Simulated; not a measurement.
# Si₂N (quartet): BHLYP, wB97M-V, B2PLYP, RPA-PBE over vertical spin and charge gaps and displaced geometries, cc-pVDZ

Aim: run Si₂N (quartet) with these functionals over vertical spin and charge gaps and displaced geometries, and hold them against the top wave-function level at the same points.

Program: an electronic-structure code, Gaussian basis. Level of theory: cc-pVDZ, all electrons in the functionals, frozen cores in the correlation of double hybrids and RPA. These are calculated values, not measurements.

To be run: BHLYP, wB97M-V, B2PLYP, RPA-PBE, at charge 0, quartet; charge 0, doublet; charge 0, sextet; charge 1, triplet; charge 1, quintet; displaced geometry v1; displaced geometry v2 (not every functional at every point).

22 further runs of the same task are left out: 1 for a known fault of the program, 10 that didn't finish, 11 set aside as unsound or not needed. Runs told in other sessions of the task aren't counted.

### Step 1. What is computed

The geometry is a PBE0/def2-TZVP stationary point (not a proven minimum).

3 atoms, charge 0, spin multiplicity 4.

Atoms are counted from 1 here; the program's logs count them from 0.

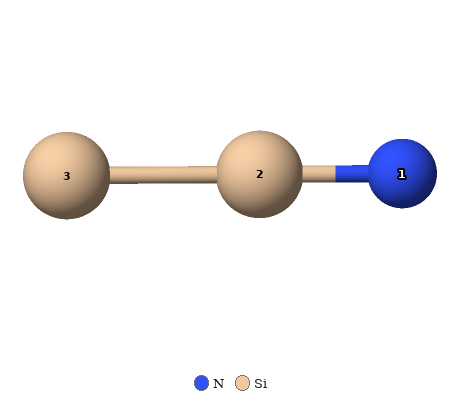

The geometry (nitrogen blue, silicon light orange); atoms are numbered from 1 in the order of the file.

No dispersion term is added; wB97M-V holds VV10 nonlocal correlation.

The geometry shown and the zero of energy belong to the point charge 0, quartet. The yardstick, UCCSD(T), and other wave-function levels (R restricted, U unrestricted, valence and pair active spaces) come from earlier runs.

### Step 2. BHLYP, charge 0, quartet

in.yaml reads:

```yaml
crystal:
  periodic: [false, false, false]
  atoms:
    - {symbol: N, position_ang: [0.000000, 0.000000, -1.854900]}
    - {symbol: Si, position_ang: [0.000000, 0.000000, -0.194400]}
    - {symbol: Si, position_ang: [0.000000, 0.000000, 2.049300]}
basis:
  gaussian: {orbitals: cc-pVDZ}
magnetization: {spin_polarized: true, initial_magnetization: 3}
hamiltonian: {xc: {name: BHLYP}}
```

On the command line:

```
$ dft run in.yaml --threads 1 --pin off --events-out ev --progress --plain --max-ram 2393MiB
```

Standard output:

```text
Functional definition: BHLYP
  name "BHLYP"
  cite "Becke, J. Chem. Phys. 98, 1372 (1993) doi:10.1063/1.464304"
  cite "Becke, Phys. Rev. A 38, 3098 (1988) doi:10.1103/PhysRevA.38.3098"
  cite "Lee, Yang & Parr, Phys. Rev. B 37, 785 (1988) doi:10.1103/PhysRevB.37.785"
  parameter a = 0.5
  exchange = (1 - a)*b88_x + a*exact_x
  correlation = lyp_c
506 factors; integrals over basis functions are off by at most 6.8e-4 eV
mean field evaluation 1: about -17225.4285 eV, gradient 4.5e1 eV
mean field evaluation 2: about -17080.6264 eV, gradient 1.1e2 eV
mean field evaluation 4: about -17236.6127 eV, gradient 9.4e0 eV
mean field evaluation 8: about -17237.6916 eV, gradient 8.5e-1 eV
mean field evaluation 16: about -17237.8490 eV, gradient 1.1e-2 eV
mean field evaluation 32: about -17237.8959 eV, gradient 7.8e-1 eV
mean field evaluation 64: about -17238.3461 eV, gradient 1.3e0 eV
mean field -17238.49972992 eV, -633.5031803999 hartree, gradient 5.9e-6 eV, S^2 3.828242; 4 other end points of the search recorded, 0 dependent functions left out
reference -17238.49985868 eV, -633.5031851315 hartree; 19, 16 occupied and 31, 34 virtual orbitals, 506 factors
Total energy: -17238.49985868 eV, -633.5031851315 hartree
```

Run time: 7 s. Hardware: 1 thread of Arm Neoverse V1, shared host.

From the report: ⟨S²⟩ of the determinant 3.828 (pure quartet: 3.75).

### Step 3. BHLYP, charge 1, triplet

Edit in.yaml of step 2 so:

```diff
@@ -8,3 +8,4 @@
   gaussian: {orbitals: cc-pVDZ}
-magnetization: {spin_polarized: true, initial_magnetization: 3}
+total_charge: 1
+magnetization: {spin_polarized: true, initial_magnetization: 2}
 hamiltonian: {xc: {name: BHLYP}}
```

The command is unchanged.

Standard output, cut to the lines that bear on the results:

```text
Functional definition: BHLYP
  name "BHLYP"
  cite "Becke, J. Chem. Phys. 98, 1372 (1993) doi:10.1063/1.464304"
  cite "Becke, Phys. Rev. A 38, 3098 (1988) doi:10.1103/PhysRevA.38.3098"
  cite "Lee, Yang & Parr, Phys. Rev. B 37, 785 (1988) doi:10.1103/PhysRevB.37.785"
[...]
506 factors; integrals over basis functions are off by at most 6.8e-4 eV
[...]
mean field -17230.20644695 eV, -633.1984078720 hartree, gradient 1.5e-5 eV, S^2 2.432155; 10 other end points of the search recorded, 0 dependent functions left out
reference -17230.20657661 eV, -633.1984126371 hartree; 18, 16 occupied and 32, 34 virtual orbitals, 506 factors
Total energy: -17230.20657661 eV, -633.1984126371 hartree
```

Wall time 17 s (1 thread of Arm Neoverse V1, shared host).

From the report: ⟨S²⟩ of the determinant 2.432 (pure triplet: 2.00).

From charge 0, quartet: +8.293 eV.

### Step 4. BHLYP, charge 1, quintet

Edit in.yaml of step 3 so:

```diff
@@ -9,3 +9,3 @@
 total_charge: 1
-magnetization: {spin_polarized: true, initial_magnetization: 2}
+magnetization: {spin_polarized: true, initial_magnetization: 4}
 hamiltonian: {xc: {name: BHLYP}}
```

Launched as before.

Standard output:

```text
Functional definition: BHLYP
  name "BHLYP"
  cite "Becke, J. Chem. Phys. 98, 1372 (1993) doi:10.1063/1.464304"
  cite "Becke, Phys. Rev. A 38, 3098 (1988) doi:10.1103/PhysRevA.38.3098"
  cite "Lee, Yang & Parr, Phys. Rev. B 37, 785 (1988) doi:10.1103/PhysRevB.37.785"
  parameter a = 0.5
  exchange = (1 - a)*b88_x + a*exact_x
  correlation = lyp_c
506 factors; integrals over basis functions are off by at most 6.8e-4 eV
mean field evaluation 1: about -17214.6037 eV, gradient 4.6e1 eV
mean field evaluation 2: about -17083.6900 eV, gradient 1.1e2 eV
mean field evaluation 4: about -17228.0191 eV, gradient 7.1e0 eV
mean field evaluation 8: about -17228.6245 eV, gradient 6.2e-1 eV
mean field evaluation 16: about -17228.8071 eV, gradient 3.9e-2 eV
mean field evaluation 32: about -17228.8439 eV, gradient 6.5e-1 eV
mean field -17229.38780068 eV, -633.1683231765 hartree, gradient 1.6e-5 eV, S^2 6.026619; 2 other end points of the search recorded, 0 dependent functions left out
reference -17229.38792878 eV, -633.1683278841 hartree; 19, 15 occupied and 31, 35 virtual orbitals, 506 factors
Total energy: -17229.38792878 eV, -633.1683278841 hartree
```

Wall time 6.5 s (1 thread of Arm Neoverse V1, shared host).

From the report: ⟨S²⟩ of the determinant 6.027 (pure quintet: 6.00).

From charge 0, quartet: +9.112 eV.

### Step 5. wB97M-V, charge 0, quartet

Edit in.yaml of step 4 so:

```diff
@@ -8,4 +8,4 @@
   gaussian: {orbitals: cc-pVDZ}
-total_charge: 1
-magnetization: {spin_polarized: true, initial_magnetization: 4}
-hamiltonian: {xc: {name: BHLYP}}
+magnetization: {spin_polarized: true, initial_magnetization: 3}
+hamiltonian: {xc: {name: wB97M-V}}
+output: {forces: true, orbitals: {seedname: orbitals}}
```

Launched as before.

Standard output, cut to the lines that bear on the results:

```text
Functional definition: wB97M-V
  name "wB97M-V"
  cite "Mardirossian & Head-Gordon, J. Chem. Phys. 144, 214110 (2016) doi:10.1063/1.4952647"
  cite "Becke, J. Chem. Phys. 107, 8554 (1997) doi:10.1063/1.475007"
  cite "Vydrov & Van Voorhis, J. Chem. Phys. 133, 244103 (2010) doi:10.1063/1.3521275"
  # Of w^i u^j: cxij and so on, Table III.
[...]
  gx(w, u) = 1 - cx + cx01*u + cx10*w
  gss(w, u) = css00 + css04*u^4 + css10*w + css20*w^2 + css43*w^4*u^3
  gos(w, u) = cos00 + cos10*w + (cos20 + cos21*u)*w^2 + (cos60 + cos61*u)*w^6
[...]
      + integral(e_c_pw_mod_opposite_spin*gos(b97_w_opposite, b97_u_opposite)) + vv10(b, c)
506 factors; integrals over basis functions are off by at most 6.8e-4 eV
156 factors; integrals over basis functions are off by at most 1.1e-5 eV
[...]
mean field -17237.92668819 eV, -633.4821215046 hartree, gradient 1.7e-5 eV, S^2 3.783426; 4 other end points of the search recorded, 0 dependent functions left out
[...]
reference -17237.92671819 eV, -633.4821226071 hartree; 19, 16 occupied and 31, 34 virtual orbitals, 506 factors
Total energy: -17237.92671819 eV, -633.4821226071 hartree
Atom 0 at     0.000000     0.000000    -1.854900 Å, force     0.000000     0.000000    -0.371661 eV/Å
Atom 1 at     0.000000     0.000000    -0.194400 Å, force    -0.000000    -0.000000     0.147930 eV/Å
Atom 2 at     0.000000     0.000000     2.049300 Å, force     0.000000    -0.000000     0.223731 eV/Å
Dipole moment:    -0.000000     0.000000     0.399020 e Å
```

Wall time 30 s (1 thread of Arm Neoverse V1, shared host).

From the report: ⟨S²⟩ of the determinant 3.783 (pure quartet: 3.75).

### Step 6. wB97M-V, charge 0, doublet

Edit in.yaml of step 5 so:

```diff
@@ -8,3 +8,3 @@
   gaussian: {orbitals: cc-pVDZ}
-magnetization: {spin_polarized: true, initial_magnetization: 3}
+magnetization: {spin_polarized: true, initial_magnetization: 1}
 hamiltonian: {xc: {name: wB97M-V}}
```

Launched as before.

Standard output, cut to the lines that bear on the results:

```text
Functional definition: wB97M-V
  name "wB97M-V"
  cite "Mardirossian & Head-Gordon, J. Chem. Phys. 144, 214110 (2016) doi:10.1063/1.4952647"
  cite "Becke, J. Chem. Phys. 107, 8554 (1997) doi:10.1063/1.475007"
  cite "Vydrov & Van Voorhis, J. Chem. Phys. 133, 244103 (2010) doi:10.1063/1.3521275"
  # Of w^i u^j: cxij and so on, Table III.
[...]
  gx(w, u) = 1 - cx + cx01*u + cx10*w
  gss(w, u) = css00 + css04*u^4 + css10*w + css20*w^2 + css43*w^4*u^3
  gos(w, u) = cos00 + cos10*w + (cos20 + cos21*u)*w^2 + (cos60 + cos61*u)*w^6
[...]
      + integral(e_c_pw_mod_opposite_spin*gos(b97_w_opposite, b97_u_opposite)) + vv10(b, c)
506 factors; integrals over basis functions are off by at most 6.8e-4 eV
156 factors; integrals over basis functions are off by at most 1.1e-5 eV
[...]
mean field -17238.43760740 eV, -633.5008974393 hartree, gradient 1.4e-5 eV, S^2 1.220640; 10 other end points of the search recorded, 0 dependent functions left out
[...]
reference -17238.43763769 eV, -633.5008985525 hartree; 18, 17 occupied and 32, 33 virtual orbitals, 506 factors
Total energy: -17238.43763769 eV, -633.5008985525 hartree
Atom 0 at     0.000000     0.000000    -1.854900 Å, force     0.000000     0.000000     1.580957 eV/Å
Atom 1 at     0.000000     0.000000    -0.194400 Å, force     0.000000    -0.000000    -1.820762 eV/Å
Atom 2 at     0.000000     0.000000     2.049300 Å, force     0.000000    -0.000000     0.239805 eV/Å
Dipole moment:    -0.000000     0.000000     0.841816 e Å
```

Wall time 34 s (1 thread of Arm Neoverse V1, shared host).

From the report: ⟨S²⟩ of the determinant 1.221 (pure doublet: 0.75).

From charge 0, quartet: -0.511 eV.

### Step 7. wB97M-V, charge 0, sextet

Edit in.yaml of step 6 so:

```diff
@@ -8,4 +8,4 @@
   gaussian: {orbitals: cc-pVDZ}
-magnetization: {spin_polarized: true, initial_magnetization: 1}
+magnetization: {spin_polarized: true, initial_magnetization: 5}
 hamiltonian: {xc: {name: wB97M-V}}
-output: {forces: true, orbitals: {seedname: orbitals}}
+output: {orbitals: {seedname: orbitals}}
```

The command is unchanged.

Standard output, cut to the lines that bear on the results:

```text
Functional definition: wB97M-V
  name "wB97M-V"
  cite "Mardirossian & Head-Gordon, J. Chem. Phys. 144, 214110 (2016) doi:10.1063/1.4952647"
  cite "Becke, J. Chem. Phys. 107, 8554 (1997) doi:10.1063/1.475007"
  cite "Vydrov & Van Voorhis, J. Chem. Phys. 133, 244103 (2010) doi:10.1063/1.3521275"
  # Of w^i u^j: cxij and so on, Table III.
[...]
  gx(w, u) = 1 - cx + cx01*u + cx10*w
  gss(w, u) = css00 + css04*u^4 + css10*w + css20*w^2 + css43*w^4*u^3
  gos(w, u) = cos00 + cos10*w + (cos20 + cos21*u)*w^2 + (cos60 + cos61*u)*w^6
[...]
      + integral(e_c_pw_mod_opposite_spin*gos(b97_w_opposite, b97_u_opposite)) + vv10(b, c)
506 factors; integrals over basis functions are off by at most 6.8e-4 eV
156 factors; integrals over basis functions are off by at most 1.1e-5 eV
[...]
mean field -17234.12396687 eV, -633.3423740737 hartree, gradient 1.8e-6 eV, S^2 8.754830; 3 other end points of the search recorded, 0 dependent functions left out
reference -17234.12399611 eV, -633.3423751482 hartree; 20, 15 occupied and 30, 35 virtual orbitals, 506 factors
Total energy: -17234.12399611 eV, -633.3423751482 hartree
```

Run time: 35 s. Hardware: 1 thread of Arm Neoverse V1, shared host.

From the report: ⟨S²⟩ of the determinant 8.755 (pure sextet: 8.75).

From charge 0, quartet: +3.803 eV.

### Step 8. wB97M-V, charge 1, triplet

Edit in.yaml of step 7 so:

```diff
@@ -8,3 +8,4 @@
   gaussian: {orbitals: cc-pVDZ}
-magnetization: {spin_polarized: true, initial_magnetization: 5}
+total_charge: 1
+magnetization: {spin_polarized: true, initial_magnetization: 2}
 hamiltonian: {xc: {name: wB97M-V}}
```

Launched as before.

Standard output, cut to the lines that bear on the results:

```text
Functional definition: wB97M-V
  name "wB97M-V"
  cite "Mardirossian & Head-Gordon, J. Chem. Phys. 144, 214110 (2016) doi:10.1063/1.4952647"
  cite "Becke, J. Chem. Phys. 107, 8554 (1997) doi:10.1063/1.475007"
  cite "Vydrov & Van Voorhis, J. Chem. Phys. 133, 244103 (2010) doi:10.1063/1.3521275"
  # Of w^i u^j: cxij and so on, Table III.
[...]
  gx(w, u) = 1 - cx + cx01*u + cx10*w
  gss(w, u) = css00 + css04*u^4 + css10*w + css20*w^2 + css43*w^4*u^3
  gos(w, u) = cos00 + cos10*w + (cos20 + cos21*u)*w^2 + (cos60 + cos61*u)*w^6
[...]
      + integral(e_c_pw_mod_opposite_spin*gos(b97_w_opposite, b97_u_opposite)) + vv10(b, c)
506 factors; integrals over basis functions are off by at most 6.8e-4 eV
156 factors; integrals over basis functions are off by at most 1.1e-5 eV
[...]
mean field -17229.58609927 eV, -633.1756105153 hartree, gradient 1.3e-5 eV, S^2 2.120198; 6 other end points of the search recorded, 0 dependent functions left out
reference -17229.58613088 eV, -633.1756116770 hartree; 18, 16 occupied and 32, 34 virtual orbitals, 506 factors
Total energy: -17229.58613088 eV, -633.1756116770 hartree
```

Wall time 29 s (1 thread of Arm Neoverse V1, shared host).

From the report: ⟨S²⟩ of the determinant 2.120 (pure triplet: 2.00).

From charge 0, quartet: +8.341 eV.

### Step 9. wB97M-V, charge 1, quintet

Edit in.yaml of step 8 so:

```diff
@@ -9,4 +9,4 @@
 total_charge: 1
-magnetization: {spin_polarized: true, initial_magnetization: 2}
+magnetization: {spin_polarized: true, initial_magnetization: 4}
 hamiltonian: {xc: {name: wB97M-V}}
-output: {orbitals: {seedname: orbitals}}
+output: {forces: true, orbitals: {seedname: orbitals}}
```

Same command.

Standard output, cut to the lines that bear on the results:

```text
Functional definition: wB97M-V
  name "wB97M-V"
  cite "Mardirossian & Head-Gordon, J. Chem. Phys. 144, 214110 (2016) doi:10.1063/1.4952647"
  cite "Becke, J. Chem. Phys. 107, 8554 (1997) doi:10.1063/1.475007"
  cite "Vydrov & Van Voorhis, J. Chem. Phys. 133, 244103 (2010) doi:10.1063/1.3521275"
  # Of w^i u^j: cxij and so on, Table III.
[...]
  gx(w, u) = 1 - cx + cx01*u + cx10*w
  gss(w, u) = css00 + css04*u^4 + css10*w + css20*w^2 + css43*w^4*u^3
  gos(w, u) = cos00 + cos10*w + (cos20 + cos21*u)*w^2 + (cos60 + cos61*u)*w^6
[...]
      + integral(e_c_pw_mod_opposite_spin*gos(b97_w_opposite, b97_u_opposite)) + vv10(b, c)
506 factors; integrals over basis functions are off by at most 6.8e-4 eV
156 factors; integrals over basis functions are off by at most 1.1e-5 eV
[...]
mean field -17228.61411788 eV, -633.1398908581 hartree, gradient 4.7e-6 eV, S^2 6.011289; 2 other end points of the search recorded, 0 dependent functions left out
[...]
reference -17228.61414858 eV, -633.1398919861 hartree; 19, 15 occupied and 31, 35 virtual orbitals, 506 factors
Total energy: -17228.61414858 eV, -633.1398919861 hartree
Atom 0 at     0.000000     0.000000    -1.854900 Å, force     0.000000     0.000000    -5.447882 eV/Å
Atom 1 at     0.000000     0.000000    -0.194400 Å, force     0.000000    -0.000000     5.145818 eV/Å
Atom 2 at     0.000000     0.000000     2.049300 Å, force     0.000000    -0.000000     0.302065 eV/Å
Dipole moment:    -0.000000     0.000000     0.265499 e Å
```

Run time: 28 s. Hardware: 1 thread of Arm Neoverse V1, shared host.

From the report: ⟨S²⟩ of the determinant 6.011 (pure quintet: 6.00).

From charge 0, quartet: +9.313 eV.

### Step 10. wB97M-V, displaced geometry v2

in.yaml reads:

```yaml
crystal:
  periodic: [false, false, false]
  atoms:
    - {symbol: N, position_ang: [0.084376, 0.005225, -1.859902]}
    - {symbol: Si, position_ang: [-0.080498, 0.013599, -0.187809]}
    - {symbol: Si, position_ang: [-0.003878, -0.018825, 2.047711]}
basis:
  gaussian: {orbitals: cc-pVDZ}
magnetization: {spin_polarized: true, initial_magnetization: 3}
hamiltonian: {xc: {name: wB97M-V}}
output: {forces: true, orbitals: {seedname: orbitals}}
```

Same command.

Standard output, cut to the lines that bear on the results:

```text
Functional definition: wB97M-V
  name "wB97M-V"
  cite "Mardirossian & Head-Gordon, J. Chem. Phys. 144, 214110 (2016) doi:10.1063/1.4952647"
  cite "Becke, J. Chem. Phys. 107, 8554 (1997) doi:10.1063/1.475007"
  cite "Vydrov & Van Voorhis, J. Chem. Phys. 133, 244103 (2010) doi:10.1063/1.3521275"
  # Of w^i u^j: cxij and so on, Table III.
[...]
  gx(w, u) = 1 - cx + cx01*u + cx10*w
  gss(w, u) = css00 + css04*u^4 + css10*w + css20*w^2 + css43*w^4*u^3
  gos(w, u) = cos00 + cos10*w + (cos20 + cos21*u)*w^2 + (cos60 + cos61*u)*w^6
[...]
      + integral(e_c_pw_mod_opposite_spin*gos(b97_w_opposite, b97_u_opposite)) + vv10(b, c)
506 factors; integrals over basis functions are off by at most 6.8e-4 eV
156 factors; integrals over basis functions are off by at most 1.1e-5 eV
[...]
mean field -17237.91721216 eV, -633.4817732670 hartree, gradient 2.3e-10 eV, S^2 3.788851; 3 other end points of the search recorded, 0 dependent functions left out
[...]
reference -17237.91724213 eV, -633.4817743683 hartree; 19, 16 occupied and 31, 34 virtual orbitals, 506 factors
Total energy: -17237.91724213 eV, -633.4817743683 hartree
Atom 0 at     0.084376     0.005225    -1.859902 Å, force    -0.100257     0.012593     0.224803 eV/Å
Atom 1 at    -0.080498     0.013599    -0.187809 Å, force     0.149429    -0.017261    -0.494299 eV/Å
Atom 2 at    -0.003878    -0.018825     2.047711 Å, force    -0.049172     0.004668     0.269496 eV/Å
Dipole moment:    -0.048067     0.003224     0.404829 e Å
```

It took 2.2 min on 1 thread of Arm Neoverse V1, shared host.

From the report: ⟨S²⟩ of the determinant 3.789 (pure quartet: 3.75).

From charge 0, quartet: +0.009 eV.

### Step 11. B2PLYP, charge 0, quartet

in.yaml reads:

```yaml
crystal:
  periodic: [false, false, false]
  atoms:
    - {symbol: N, position_ang: [0.000000, 0.000000, -1.854900]}
    - {symbol: Si, position_ang: [0.000000, 0.000000, -0.194400]}
    - {symbol: Si, position_ang: [0.000000, 0.000000, 2.049300]}
basis:
  gaussian: {orbitals: cc-pVDZ}
magnetization: {spin_polarized: true, initial_magnetization: 3}
hamiltonian: {xc: {name: B2PLYP}}
correlation: {electrons: outside_noble_gas}
```

The command is unchanged.

Standard output, cut to the lines that bear on the results:

```text
Functional definition: B2PLYP
  name "B2PLYP"
  cite "Grimme, J. Chem. Phys. 124, 034108 (2006) doi:10.1063/1.2148954"
  cite "Becke, Phys. Rev. A 38, 3098 (1988) doi:10.1103/PhysRevA.38.3098"
  cite "Lee, Yang & Parr, Phys. Rev. B 37, 785 (1988) doi:10.1103/PhysRevB.37.785"
[...]
506 factors; integrals over basis functions are off by at most 6.8e-4 eV
[...]
mean field -17228.63372320 eV, -633.1406113401 hartree, gradient 9.3e-7 eV, S^2 3.848807; 7 other end points of the search recorded, 0 dependent functions left out
11 core orbitals not correlated: weight in the atoms' cores, before any rotation towards them, 1.000 or more for the frozen orbitals, at most 0.000 for the correlated occupied ones
reference -17228.63384385 eV, -633.1406157741 hartree; 8, 5 occupied and 31, 34 virtual orbitals, 506 factors
second order -9.46546673 eV of doubles, -0.00000000 eV of singles
Total energy: -17231.18951987 eV, -633.2345351354 hartree
```

Wall time 12 s (1 thread of Arm Neoverse V1, shared host).

From the report: ⟨S²⟩ of the determinant 3.849 (pure quartet: 3.75).

### Step 12. B2PLYP, charge 0, doublet

Edit in.yaml of step 11 so:

```diff
@@ -8,3 +8,3 @@
   gaussian: {orbitals: cc-pVDZ}
-magnetization: {spin_polarized: true, initial_magnetization: 3}
+magnetization: {spin_polarized: true, initial_magnetization: 1}
 hamiltonian: {xc: {name: B2PLYP}}
```

Same command.

Standard output, cut to the lines that bear on the results:

```text
Functional definition: B2PLYP
  name "B2PLYP"
  cite "Grimme, J. Chem. Phys. 124, 034108 (2006) doi:10.1063/1.2148954"
  cite "Becke, Phys. Rev. A 38, 3098 (1988) doi:10.1103/PhysRevA.38.3098"
  cite "Lee, Yang & Parr, Phys. Rev. B 37, 785 (1988) doi:10.1103/PhysRevB.37.785"
[...]
506 factors; integrals over basis functions are off by at most 6.8e-4 eV
[...]
mean field -17229.05785808 eV, -633.1561980098 hartree, gradient 5.3e-6 eV, S^2 1.592102; 12 other end points of the search recorded, 0 dependent functions left out
11 core orbitals not correlated: weight in the atoms' cores, before any rotation towards them, 1.000 or more for the frozen orbitals, at most 0.000 for the correlated occupied ones
reference -17229.05798123 eV, -633.1562025354 hartree; 7, 6 occupied and 32, 33 virtual orbitals, 506 factors
second order -10.08952730 eV of doubles, -0.00000000 eV of singles
Total energy: -17231.78215361 eV, -633.2563140236 hartree
```

It took 15 s on 1 thread of Arm Neoverse V1, shared host.

From the report: ⟨S²⟩ of the determinant 1.592 (pure doublet: 0.75). The determinant of B2PLYP (⟨S²⟩ 1.59) is far from a pure spin state, so its energy mixes those of several spin states; that is harmless only where they are near-degenerate.

From charge 0, quartet: -0.593 eV.

### Step 13. B2PLYP, charge 0, sextet

Edit in.yaml of step 12 so:

```diff
@@ -8,3 +8,3 @@
   gaussian: {orbitals: cc-pVDZ}
-magnetization: {spin_polarized: true, initial_magnetization: 1}
+magnetization: {spin_polarized: true, initial_magnetization: 5}
 hamiltonian: {xc: {name: B2PLYP}}
```

Same command.

Standard output, cut to the lines that bear on the results:

```text
Functional definition: B2PLYP
  name "B2PLYP"
  cite "Grimme, J. Chem. Phys. 124, 034108 (2006) doi:10.1063/1.2148954"
  cite "Becke, Phys. Rev. A 38, 3098 (1988) doi:10.1103/PhysRevA.38.3098"
  cite "Lee, Yang & Parr, Phys. Rev. B 37, 785 (1988) doi:10.1103/PhysRevB.37.785"
[...]
506 factors; integrals over basis functions are off by at most 6.8e-4 eV
[...]
mean field -17225.30688738 eV, -633.0183523787 hartree, gradient 3.5e-6 eV, S^2 8.790655; 11 other end points of the search recorded, 0 dependent functions left out
11 core orbitals not correlated: weight in the atoms' cores, before any rotation towards them, 1.000 or more for the frozen orbitals, at most 0.000 for the correlated occupied ones
reference -17225.30700747 eV, -633.0183567920 hartree; 9, 4 occupied and 30, 35 virtual orbitals, 506 factors
second order -7.29359122 eV of doubles, -0.00000000 eV of singles
Total energy: -17227.27627710 eV, -633.0907261161 hartree
```

Wall time 15 s (1 thread of Arm Neoverse V1, shared host).

From the report: ⟨S²⟩ of the determinant 8.791 (pure sextet: 8.75).

From charge 0, quartet: +3.913 eV.

(Continued in part 2 of 2.)
